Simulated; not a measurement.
# From HSE06 to G0W0: Bi2Te3 (Tellurobismuthite)

How far does one-shot GW move the HSE06 gap of Bi2Te3 (Tellurobismuthite)?

Main program and level: unnamed code; HSE06, then G0W0 on it, plane waves, PAW.

**The experiments to reproduce.**

- Gap 0.14 eV: indirect optical gap from Tauc plot; FTIR optical absorption; 300 K; ceramic (individual Bi2Te3) (“Metavalently bonded tellurides: the essence of improved thermoelectric performance in elemental Te”, 2024, pmc:11014947).

- Gap 170 meV: fundamental gap, upper end of quoted experimental range; earlier experiments; bulk crystal (quoted in “Bulk Band Structure of Bi2Te3”, 2014, arxiv:1403.3050).

- Gap 175 ± 10 meV: direct gap in the mirror planes; Landau level spectroscopy, quoted from earlier work; film (quoted in “Electronic band structure of Sb2Te3”, 2023, arxiv:2312.07402).

- Gap 130 meV: fundamental gap, lower end of quoted experimental range; earlier experiments; bulk crystal (quoted in “Bulk Band Structure of Bi2Te3”, 2014, arxiv:1403.3050).

- Gap 145 meV: indirect bulk gap, separation between bulk valence band and bulk conduction band from ARPES; ARPES (He I, 21.2 eV); 300 K; film (10 quintuple layer MBE film, air-exposed for 5 min so that the conduction band is occupied) on BaF2 (111) (“Intrinsic conduction through topological surface states of insulating Bi2Te3 epitaxial thin films”, 2014, arxiv:1410.1356).

This is a selection; 1 further report is not listed.

This is a report of a sequence of runs, with most program output left out.

In doubt: masses and optical values from hybrid runs of this build are listed as unsure (step 3), which bears on the screening that GW takes from such a start.

## 1. Set-up

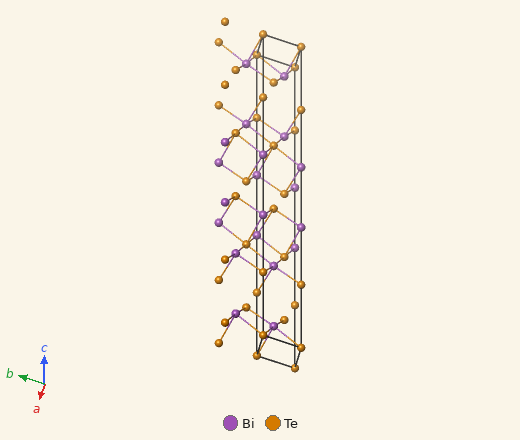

The cell as given, from a free direction (bismuth purple, tellurium orange). 1×2×1 cells are drawn. This picture shows the conventional cell, with its axes. Bonds to atoms that aren't drawn are left out. Some periodic images of atoms are drawn too.

Structure file:

```cif
data_structure
_symmetry_space_group_name_H-M 'R-3m:H'
_symmetry_Int_Tables_number 166
_cell_length_a 4.3860
_cell_length_b 4.3860
_cell_length_c 30.4970
_cell_angle_alpha 90.000
_cell_angle_beta 90.000
_cell_angle_gamma 120.000
_cell_volume 508.07
loop_
_atom_site_label
_atom_site_type_symbol
_atom_site_symmetry_multiplicity
_atom_site_Wyckoff_symbol
_atom_site_fract_x
_atom_site_fract_y
_atom_site_fract_z
_atom_site_occupancy
Bi1 Bi 6 c 0.66667 0.33333 0.73333 1
Te1 Te 3 a 0.00000 0.00000 0.00000 1
Te2 Te 6 c 0.33333 0.66667 0.87617 1
```

The cell and positions come from the Crystallography Open Database and are kept as given unless a step says otherwise. Spin-orbit coupling is left out unless a step names it. The default PAW set here is soft_2. Its files were made with PBE.

## 2. The starting point: HSE06

The screened hybrid is the usual rung above semilocal functionals: a quarter of exact exchange, cut off beyond a few ångström.

This step: DFT, HSE06, plane waves, PAW.

input.yaml

```yaml
crystal:
  lattice:
    - [2.193, 1.2661291403, 10.1656666667]
    - [-2.193, 1.2661291403, 10.1656666667]
    - [0.0, -2.5322582807, 10.1656666667]
  atoms:
    - { symbol: Bi, position: [0.4, 0.4, 0.4] }
    - { symbol: Bi, position: [0.6, 0.6, 0.6] }
    - { symbol: Te, position: [0.0, 0.0, 0.0] }
    - { symbol: Te, position: [0.2095, 0.2095, 0.2095] }
    - { symbol: Te, position: [0.7905, 0.7905, 0.7905] }
kpoints:
  mp_grid: { grid: [4, 4, 4] }
  band_path:
    path:
      - [0.0, 0.0, 0.0]
      - [0.5, 0.5, 0.5]
      - [0.82299161, 0.17700839, 0.5]
      - [0.5, -0.17700839, 0.17700839]
      - [0.5, 0.0, 0.0]
      - [0.3385042, -0.3385042, 0.0]
      - [0.6614958, 0.0, 0.3385042]
      - [0.5, 0.0, 0.5]
    npoints: 1
hamiltonian:
  xc: hse06
scf:
  occupations: { method: fixed }
  n_extra_bands: 5
output:
  eigenvalues: true
```

Started as:

```
$ dft run input.yaml --threads 3 --pin off --max-ram 92160MiB --backend cuda --events-out ev --progress --plain --runs-dir out --devices 1 --max-vram 13GiB  # rebuilt from the run's record
```

The job ended after 32 s (1 × NVIDIA H100 80GB HBM3 (shared by 6 runs) with 3 threads of AMD EPYC 7R13 (Zen 3), shared host; peak memory 1.9 GiB).

Numbers from this step:

* gap: 0.6414 eV
* valence top at: Γ
* conduction bottom at: Γ
* least direct gap: 0.6414 eV
* exact-exchange fraction: 0.25

The gap is direct, at Γ.

## 3. G0W0 on the 4×4×4 mesh

Now the one-shot GW correction: screening in the RPA, then the self-energy of the levels asked for.

This step: G0W0 on HSE06, plane waves, PAW.

input.yaml, the sections that differ from step 2:

```yaml
kpoints:
  mp_grid: { grid: [4, 4, 4] }
scf:
  occupations: { method: fixed }
gw:
  n_empty_bands: 1087
  ecut_chi: 200.0
  qp_bands: [v2, c2]
  qp_kpoints: band_edges
  screening: { model: contour_deformation }
# crystal, hamiltonian: as in step 2
# output: removed
```

Run time: 5.3 min. Hardware: 1 × NVIDIA H100 80GB HBM3 (shared by 6 runs) with 3 threads; peak memory 5.2 GiB.

Numbers from this step:

```
bands summed                                 : 1126
RPA ε∞ on this mesh (eigenvalues)            : 25.73, 29.81, 29.81
plane waves in the screening matrix          : 1073
q-points in the mesh                         : 64
G0W0 gap on the mesh                         : 0.6575 eV
k of the valence top                         : 0, 0, 0
k of the conduction bottom                   : 0, 0, 0
starting gap on the mesh                     : 0.6414 eV
Z at the valence top                         : 0.7722
Z at the conduction bottom                   : 0.7870
least direct G0W0 gap on the computed points : 0.6575 eV
```

The gap on the mesh goes from 0.64 eV to 0.66 eV, a correction of +0.02 eV. Between the two edge states, bare exchange in place of the xc potential would open the gap by 3.19 eV, and correlation takes back 3.18 eV.

Limits: finite bands, cutoff and mesh; mesh may overstate the screening; no spin-orbit coupling. v1 is the top filled band, c1 the lowest empty one. The levels before and after the correction (eV, zero at the valence-band top of each column):

```csv
,conduction bottom,valence top
HSE06,0.64,0.00
G0W0,0.66,0.00
```

```csv
,level,occupation,energy (eV)
HSE06,Γ v2,2,-1.048
HSE06,Γ v1,2,0.000
HSE06,Γ c1,0,0.641
HSE06,Γ c2,0,0.927
G0W0,Γ v2,2,-0.970
G0W0,Γ v1,2,0.000
G0W0,Γ c1,0,0.658
G0W0,Γ c2,0,0.979
```

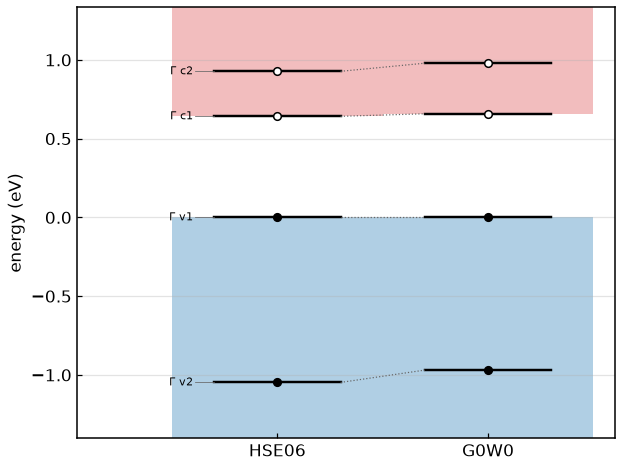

Levels before and after the correction. Shaded: valence and conduction bands. Filled marks are occupied levels, open marks empty ones.

The parts of the quasiparticle energy at the two band edges (eV; QP = start + Σx + Σc − Vxc):

```csv
run,edge,start,Σx,Σc,Vxc,Z,QP
G0W0,valence top,9.07,-14.79,-0.04,-14.54,0.77,8.79
G0W0,conduction bottom,9.71,-9.69,-3.22,-12.64,0.79,9.45
```

For a hybrid start, Vxc holds its share of exact exchange.

## 4. Outcome

```json
{
 "HSE06 gap": "0.64 eV, direct",
 "G0W0 gap on the mesh": "0.66 eV, from k = Γ to k = Γ",
 "GW settings": "4×4×4 mesh, 1087 empty bands, screening to 200 eV",
 "known limits": "not at the basis limit; mesh may overstate the screening; no spin-orbit coupling"
}
```

**Reading.** The correction moves the gap on the mesh from 0.64 eV to 0.66 eV (+0.02 eV): the valence edge shifts by −0.28 eV and the conduction edge by −0.27 eV on the run's own scale. Z is 0.77 and 0.79 at the edges, as usual for well-defined quasiparticles. The GW step took 5.3 min, about 10 times the 32 s of the HSE06 step. Bands and cutoff are finite, so the gap is not at the basis limit. The miss can reach some tenths of an eV and take either sign; the mesh is an error of its own. Against experiment, by G0W0@HSE06: the gap of 0.66 eV lies +0.52 eV from the measured 0.14 eV (indirect, 300 K, 2024); the gap of 0.66 eV lies +0.49 eV from the measured 170 meV (kind not stated, quoted 2014); the direct gap of 0.66 eV lies +0.48 eV from the measured 175 ± 10 meV (direct, quoted 2023); the gap of 0.66 eV lies +0.53 eV from the measured 130 meV (kind not stated, quoted 2014); the gap of 0.66 eV lies +0.51 eV from the measured 145 meV (indirect, 300 K, on BaF2 (111), 2014). An exciton line or allowed optical edge lies below the quasiparticle gap by the binding energy; a forbidden edge can push the onset above it. The calculation has static nuclei and no excitons; a measured gap holds zero-point and thermal motion, which mostly lowers it. With atoms this heavy the missing spin-orbit coupling can matter too. Where an edge is built on 6p states of lead, bismuth or thallium, scalar-relativistic gaps usually stand too wide, by a few tenths to over one eV. The RPA ε∞ on this mesh reaches over 25; with a narrow direct gap a coarse mesh can overstate it, and the correction is then too small.

[Paths, hosts, dates, memory and timing lines, banners, echoed tables and standing remarks are left out of the program output.]

[Logs are printed without paths, hosts, clocks, repeated set-up lines and the standing remarks that a program may print on its own settings, such as how far it seeks lower states.]

[Runs of the session that timed out or met a known fault of the program may be left out.]

[Cells called generated may have been cut or substituted from an entry of the Crystallography Open Database or the Materials Project.]

[Hosts, paths, dates, database ids (printed as entryN), source tags and the programs' standing remarks are cut or masked in the printed files.]
